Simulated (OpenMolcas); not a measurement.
# V³⁺: multiconfigurational calculation

System: V³⁺, among 8 point charges of −1.6 e at 2.08 Å, cube (Oh), whose field is part of the energies.
Method: state-averaged CASSCF, active space 2 electrons in the shell 3d, basis ANO-RCC-VDZP, DKH2 scalar Hamiltonian, spin-orbit coupling by RASSI with atomic mean-field integrals (OpenMolcas).

Input file:
```
&GATEWAY
Coord
1

V 0.0 0.0 0.0
Basis=ANO-RCC-VDZP
Group=XYZ
NoMove
AngMom=0.0 0.0 0.0
AMFI
XField
4 Angstrom 0
1.200889 1.200889 1.200889 -1.600000
1.200889 1.200889 -1.200889 -1.600000
1.200889 -1.200889 1.200889 -1.600000
1.200889 -1.200889 -1.200889 -1.600000
&SEWARD
&RASSCF
FileOrb=start.orb
Symmetry=1
Spin=3
nActEl=2 0 0
Inactive=3 6
Ras2=5 0
CIRoot=10 10 1
SDav=10
CIMx=300
Iter=120 100
PrWF=0.3
OrbListing=Nothing
MaxOrb=0
>>> COPY $Project.JobIph JOB001
&RASSCF
FileOrb=start.orb
Symmetry=1
Spin=1
nActEl=2 0 0
Inactive=3 6
Ras2=5 0
CIRoot=15 15 1
SDav=15
CIMx=300
Iter=120 100
PrWF=0.3
OrbListing=Nothing
MaxOrb=0
>>> COPY $Project.JobIph JOB002
&RASSI
NrOfJobIphs=2 10 15
1 2 3 4 5 6 7 8 9 10
1 2 3 4 5 6 7 8 9 10 11 12 13 14 15
IphNames
JOB001
JOB002
EJob
SpinOrbit
DIPRint=1.0
SOCoupling=1000.0
Subsets=2
Property=9
'ANGMOM' 1 'ANGMOM' 2 'ANGMOM' 3 'MLTPL  1' 1 'MLTPL  1' 2 'MLTPL  1' 3
'AMFI' 1 'AMFI' 2 'AMFI' 3
SOProperty=3
'ANGMOM' 1 'ANGMOM' 2 'ANGMOM' 3
```

The file start.orb holds starting orbitals from an earlier step. A driver script formed the levels outside the program, from RASSI's spin-orbit matrix and the active-space energies, averaged over the components of each term or state.

Command:
```bash
OMP_NUM_THREADS=1 MOLCAS_MEM=1689 MOLCAS_PROJECT=a pymolcas a.inp > a.log  # once for each step of the input, in one work folder
```

Output (extracts):
```
--- SEWARD ---
Basis set label: V.ANO-RCC...5S4P2D1F.

      Electronic valence basis set:
      ------------------
      Associated Effective Charge  23.000000 au
      Associated Actual Charge     23.000000 au
      Nuclear Model: Point charge

      Shell  nPrim  nBasis  Cartesian Spherical Contaminant
         s      21       5        X
         p      15       4        X
         d      10       2                 X
         f       6       1                 X
                  Relativistic Douglas-Kroll-Hess integrals:
                    - DKH order of Hamiltonian: 2
                    - DKH order of Properties : 0
                  Atomic mean-field integrals
--- RASSCF ---
Wave function specifications:
      -----------------------------

      Number of closed shell electrons          18
      Number of electrons in active shells       2
      Max number of holes in RAS1 space          0
      Max nr of electrons in RAS3 space          0
      Number of inactive orbitals                9
      Number of active orbitals                  5
      Number of secondary orbitals              20
      Spin quantum number                      1.0
      State symmetry                             1
Orbital specifications:
      -----------------------

      Symmetry species                           1   2
                                                ag  au
      Frozen orbitals                            0   0
      Inactive orbitals                          3   6
      Active orbitals                            5   0
      RAS1 orbitals                              0   0
      RAS2 orbitals                              5   0
      RAS3 orbitals                              0   0
      Secondary orbitals                         7  13
      Deleted orbitals                           0   0
      Number of basis functions                 15  19
      Number of CSFs                            10
      Number of root(s) required                10
      Iter CI   SX   CI       RASSCF       Energy    max ROT     max BLB   max BLB  Level Ln srch  Step   QN
          iter iter root      energy       change     param      element    value   shift minimum  type update
 Nr of preliminary CI iterations:   1
        1   1    6    0  -955.96704451    0.00E+00  -1.60E-01*   6  12 2 -3.26E-01*  0.85   0.00    SX    NO
        2   1    5    0  -956.11599350   -1.49E-01*  4.54E-02    4  10 2  3.71E-02*  0.97   0.00    SX    NO
        3   1    5    0  -956.12528742   -9.29E-03* -1.93E-02    4  10 2  2.58E-02*  1.00   0.00    SX    NO
        4   1    5    0  -956.12719164   -1.90E-03* -8.71E-03    4  10 2  1.23E-02*  1.00   0.00    SX    NO
        5   1    5    0  -956.12760856   -4.17E-04*  7.48E-03    6  12 2  5.65E-03*  1.01   1.89    LS   YES
        6   1    4    0  -956.12772667   -1.18E-04* -7.95E-04    6   9 2 -9.92E-04*  1.01   1.03    QN   YES
        7   1    4    0  -956.12772830   -1.63E-06* -5.24E-04    5   8 2 -3.92E-04*  1.01   1.66    LS   YES
        8   1    4    0  -956.12772860   -3.06E-07* -2.09E-04    1  10 2 -1.42E-04*  1.01   1.00    QN   YES
        9   1    4    0  -956.12772868   -8.11E-08*  4.38E-05    3   9 1  3.69E-05   1.01   1.18    QN   YES
       10   1    3    0  -956.12772869   -4.82E-09  -1.51E-05    6   9 2  1.71E-05   1.01   1.25    QN   YES
      Convergence after 10 iterations
       11   1    3    0  -956.12772869   -4.94E-10  -1.51E-05    6   9 2  3.28E-06   1.01   1.25    QN   YES
      Natural orbitals and occupation numbers for root  1
      sym 1:  -0.000000  -0.000000   1.000000  -0.000000   1.000000
      Natural orbitals and occupation numbers for root  2
      sym 1:  -0.000000   0.764338   0.235662   0.235662   0.764338
      Natural orbitals and occupation numbers for root  3
      sym 1:   0.000000   0.271826   0.728174   0.728174   0.271826
::    RASSCF root number  1 Total energy:   -956.16869414
::    RASSCF root number  2 Total energy:   -956.15327425
::    RASSCF root number  3 Total energy:   -956.15327425
::    RASSCF root number  4 Total energy:   -956.15327425
::    RASSCF root number  5 Total energy:   -956.14134006
::    RASSCF root number  6 Total energy:   -956.14134006
::    RASSCF root number  7 Total energy:   -956.14134006
::    RASSCF root number  8 Total energy:   -956.07491660
::    RASSCF root number  9 Total energy:   -956.07491660
::    RASSCF root number 10 Total energy:   -956.07491660
--- RASSCF ---
Wave function specifications:
      -----------------------------

      Number of closed shell electrons          18
      Number of electrons in active shells       2
      Max number of holes in RAS1 space          0
      Max nr of electrons in RAS3 space          0
      Number of inactive orbitals                9
      Number of active orbitals                  5
      Number of secondary orbitals              20
      Spin quantum number                      0.0
      State symmetry                             1
Orbital specifications:
      -----------------------

      Symmetry species                           1   2
                                                ag  au
      Frozen orbitals                            0   0
      Inactive orbitals                          3   6
      Active orbitals                            5   0
      RAS1 orbitals                              0   0
      RAS2 orbitals                              5   0
      RAS3 orbitals                              0   0
      Secondary orbitals                         7  13
      Deleted orbitals                           0   0
      Number of basis functions                 15  19
      Number of CSFs                            15
      Number of root(s) required                15
      Iter CI   SX   CI       RASSCF       Energy    max ROT     max BLB   max BLB  Level Ln srch  Step   QN
          iter iter root      energy       change     param      element    value   shift minimum  type update
 Nr of preliminary CI iterations:   1
        1   1    3    0  -956.05525120    0.00E+00  -9.20E-03    4  11 1 -6.20E-03*  1.01   0.00    SX    NO
        2   1    5    0  -956.05579805   -5.47E-04* -4.08E-03    6  11 2 -4.65E-03*  1.00   0.00    SX    NO
        3   1    4    0  -956.05591277   -1.15E-04*  2.03E-03    6  11 2 -2.66E-03*  1.00   0.00    SX    NO
        4   1    4    0  -956.05594025   -2.75E-05* -1.03E-03    6  11 2 -1.33E-03*  1.00   0.00    SX    NO
        5   1    4    0  -956.05594693   -6.67E-06*  1.01E-03    6  11 2 -6.51E-04*  1.00   1.98    LS   YES
        6   1    4    0  -956.05594908   -2.15E-06* -4.24E-05    6   8 2  4.24E-05   1.00   1.00    QN   YES
        7   1    3    0  -956.05594909   -1.11E-08* -3.64E-05    6   8 2  1.41E-05   1.00   1.87    QN   YES
        8   1    3    0  -956.05594909   -3.21E-09  -7.83E-07    6   8 2 -3.24E-06   1.00   1.01    QN   YES
      Convergence after  8 iterations
        9   1    3    0  -956.05594909   -8.41E-12  -7.83E-07    6   8 2 -1.25E-06   1.00   1.01    QN   YES
      Natural orbitals and occupation numbers for root  1
      sym 1:   0.000238   0.125963   0.879273   0.115253   0.879273
      Natural orbitals and occupation numbers for root  2
      sym 1:   0.035006   0.160732   0.879273   0.045716   0.879273
      Natural orbitals and occupation numbers for root  3
      sym 1:   0.003707   0.659556   0.380238   0.338263   0.618236
::    RASSCF root number  1 Total energy:   -956.10004541
::    RASSCF root number  2 Total energy:   -956.10004541
::    RASSCF root number  3 Total energy:   -956.08619444
::    RASSCF root number  4 Total energy:   -956.08619444
::    RASSCF root number  5 Total energy:   -956.08619444
::    RASSCF root number  6 Total energy:   -956.06309785
::    RASSCF root number  7 Total energy:   -956.05757839
::    RASSCF root number  8 Total energy:   -956.05757839
::    RASSCF root number  9 Total energy:   -956.05757839
::    RASSCF root number 10 Total energy:   -956.04842938
::    RASSCF root number 11 Total energy:   -956.04842938
::    RASSCF root number 12 Total energy:   -956.04547989
::    RASSCF root number 13 Total energy:   -956.04547989
::    RASSCF root number 14 Total energy:   -956.04547989
::    RASSCF root number 15 Total energy:   -955.91143086
--- RASSI ---
SPIN-FREE ENERGIES:
  (Shifted by EMIN (a.u.) =       -956.1686941431)

 SF State       Relative EMIN(au)   Rel lowest level(eV)    D:o, cm**(-1)      L_eff

     1             0.0000000000        0.0000000000              0.0000         3.0
     2             0.0154198917        0.4195966299           3384.2751         3.0
     3             0.0154198917        0.4195966299           3384.2751         3.0
     4             0.0154198917        0.4195966299           3384.2751         3.0
     5             0.0273540826        0.7443425064           6003.5272         3.0
     6             0.0273540826        0.7443425064           6003.5272         3.0
     7             0.0273540826        0.7443425064           6003.5272         3.0
    11             0.0686487338        1.8680272109          15066.6555         2.3
    12             0.0686487338        1.8680272109          15066.6555         2.3
    13             0.0824997050        2.2449313369          18106.5923         2.1
    14             0.0824997050        2.2449313369          18106.5923         2.1
    15             0.0824997050        2.2449313369          18106.5923         2.1
    10             0.0937775447        2.5518169896          20581.7920         1.0
     8             0.0937775447        2.5518169896          20581.7920         1.0
     9             0.0937775447        2.5518169896          20581.7920         1.0
    16             0.1055962885        2.8734213934          23175.7065         4.0
    17             0.1111157574        3.0236137938          24387.0899         4.0
    18             0.1111157574        3.0236137938          24387.0899         4.0
    19             0.1111157574        3.0236137938          24387.0899         4.0
    20             0.1202647671        3.2725710300          26395.0654         3.8
    21             0.1202647671        3.2725710300          26395.0654         3.8
    22             0.1232142571        3.3528307422          27042.4037         3.9
    23             0.1232142571        3.3528307422          27042.4037         3.9
    24             0.1232142571        3.3528307422          27042.4037         3.9
    25             0.2572632853        7.0004906239          56462.7647         0.3
     Dipole printing threshold changed to   1.00000000E+00
Eigenvalues of complex Hamiltonian:
   -----------------------------------
  (Shifted by EMIN (a.u.) =       -956.1686941431)

 SO State       Relative EMIN(au)   Rel lowest level(eV)    D:o, cm**(-1)     J-value

     1            -0.0001375765        0.0000000000              0.0000         2.5
     2            -0.0001375765        0.0000000000              0.0000         2.5
     3            -0.0001375765        0.0000000000              0.0000         2.5
     4             0.0149170798        0.4096580692           3304.1152         2.4
     5             0.0151972153        0.4172809438           3365.5978         2.5
     6             0.0151972153        0.4172809438           3365.5978         2.5
     7             0.0151972153        0.4172809438           3365.5978         2.6
     8             0.0153990537        0.4227732455           3409.8962         2.5
     9             0.0153990537        0.4227732455           3409.8962         2.4
    10             0.0155957507        0.4281256449           3453.0662         2.6
    11             0.0155957507        0.4281256449           3453.0662         2.6
    12             0.0155957507        0.4281256449           3453.0662         2.6
    13             0.0266948426        0.7301473214           5889.0353         2.3
    14             0.0266948426        0.7301473214           5889.0353         2.3
    15             0.0266948426        0.7301473214           5889.0353         2.3
    16             0.0268348713        0.7339576972           5919.7681         2.5
    17             0.0268348713        0.7339576972           5919.7681         2.4
    18             0.0281484180        0.7697011233           6208.0582         2.1
    19             0.0281484180        0.7697011233           6208.0582         3.3
    20             0.0281484180        0.7697011233           6208.0582         3.3
    21             0.0288003375        0.7874407554           6351.1380         3.2
    22             0.0686389941        1.8715058294          15094.7125         2.1
    23             0.0686389941        1.8715058294          15094.7125         1.5
    24             0.0823489019        2.2445714243          18103.6894         1.2
    25             0.0823489019        2.2445714243          18103.6894         1.8
    26             0.0823489019        2.2445714243          18103.6894         1.9
    27             0.0927842973        2.5285329983          20393.9940         0.1
    28             0.0932988352        2.5425342894          20506.9220         0.7
    29             0.0932988352        2.5425342894          20506.9220         0.7
    30             0.0932988352        2.5425342894          20506.9220         1.0
    31             0.0943085567        2.5700102118          20728.5303         2.0
    32             0.0943085567        2.5700102118          20728.5303         1.0
    33             0.0944328917        2.5733935374          20755.8186         1.8
    34             0.0944328917        2.5733935374          20755.8186         1.8
    35             0.0944328917        2.5733935374          20755.8186         1.0
    36             0.1056119020        2.8775899057          23209.3278         3.2
    37             0.1111270844        3.0276656635          24419.7704         2.1
    38             0.1111270844        3.0276656635          24419.7704         3.7
    39             0.1111270844        3.0276656635          24419.7704         3.5
    40             0.1202835440        3.2768256236          26429.3810         3.3
    41             0.1202835440        3.2768256236          26429.3810         2.8
Weights of the five most important spin-orbit-free states for each spin-orbit state.

 SO State  Total energy (au)           Spin-free states, spin, and weights
 -------------------------------------------------------------------------------------------------------
    1        -0.000138       1 1.0  0.9916    2 1.0  0.0032    3 1.0  0.0026    4 1.0  0.0025   15 0.0  0.0001
    2        -0.000138       1 1.0  0.9916    3 1.0  0.0040    4 1.0  0.0027    2 1.0  0.0016   14 0.0  0.0001
    3        -0.000138       1 1.0  0.9916    2 1.0  0.0035    4 1.0  0.0030    3 1.0  0.0017   13 0.0  0.0001
    4         0.014917       3 1.0  0.3333    2 1.0  0.3333    4 1.0  0.3333    6 1.0  0.0000    7 1.0  0.0000
    5         0.015197       4 1.0  0.4917    3 1.0  0.4252    2 1.0  0.0677    1 1.0  0.0083    5 1.0  0.0033
    6         0.015197       4 1.0  0.4872    2 1.0  0.4246    3 1.0  0.0727    1 1.0  0.0083    5 1.0  0.0036
    7         0.015197       2 1.0  0.4923    3 1.0  0.4867    1 1.0  0.0083    4 1.0  0.0056    7 1.0  0.0034
    8         0.015399       4 1.0  0.5762    2 1.0  0.2193    3 1.0  0.1823    7 1.0  0.0111    6 1.0  0.0088
    9         0.015399       3 1.0  0.4695    2 1.0  0.4326    4 1.0  0.0757    5 1.0  0.0127    6 1.0  0.0056
   10         0.015596       4 1.0  0.4976    3 1.0  0.2866    2 1.0  0.2101    5 1.0  0.0028    6 1.0  0.0016
   11         0.015596       4 1.0  0.4903    2 1.0  0.2934    3 1.0  0.2106    5 1.0  0.0028    7 1.0  0.0016
   12         0.015596       3 1.0  0.4971    2 1.0  0.4908    4 1.0  0.0064    6 1.0  0.0028    7 1.0  0.0028
```

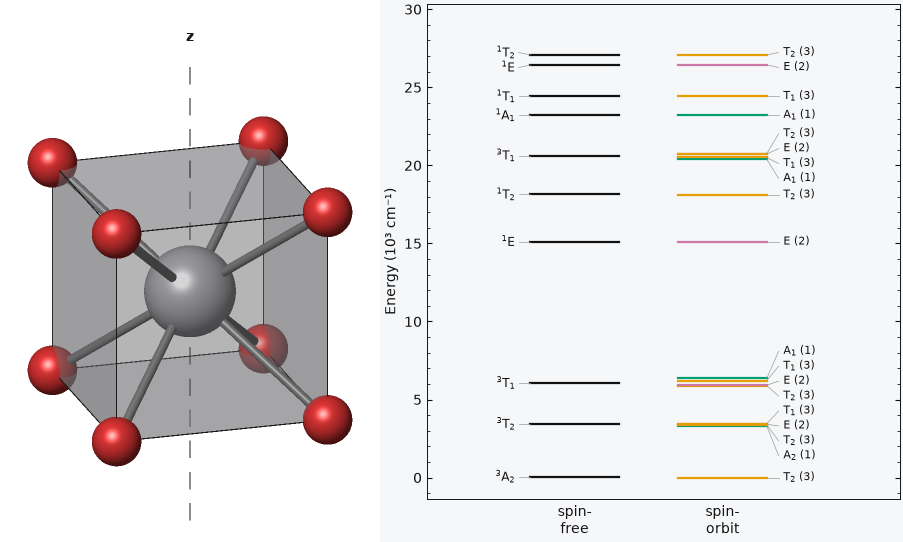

Figure 1. V³⁺ (3d²) among 8 point charges of −1.6 e at 2.08 Å, arranged as: cube (Oh), with its levels. Labels give the representation in O, Td, D4 or D3 as the site allows (double group for half-integer spin) where it could be assigned and, in brackets, the degeneracy; spin-free states, where drawn, share the zero of the spin-orbit levels. The ground level is T₂, 3-fold degenerate, 100 % from states of spin multiplicity 3. The next level lies at 3,300 cm⁻¹ (A₂). The lowest spin-free state is ³A₂, from the free-ion F term; of the same spin there follow at 3,380 cm⁻¹ (³T₂), 6,000 cm⁻¹ (³T₁) and 20,600 cm⁻¹ (³T₁) above it.

Summary:

```tsv
quantity	value
outcome	converged
energy of the lowest spin-free term	−956.16869 hartree
energy of the lowest spin-orbit level	−956.16883 hartree
largest spread among components of a term	0.0 cm⁻¹
hardware	1 CPU thread, shared host
wall time	4.5 s
```

Remarks:

Without dynamic correlation the splittings between terms come out too large, often by 20 to 50 %. To bear in mind: point charges lack covalency, field too small at true ligand charges.
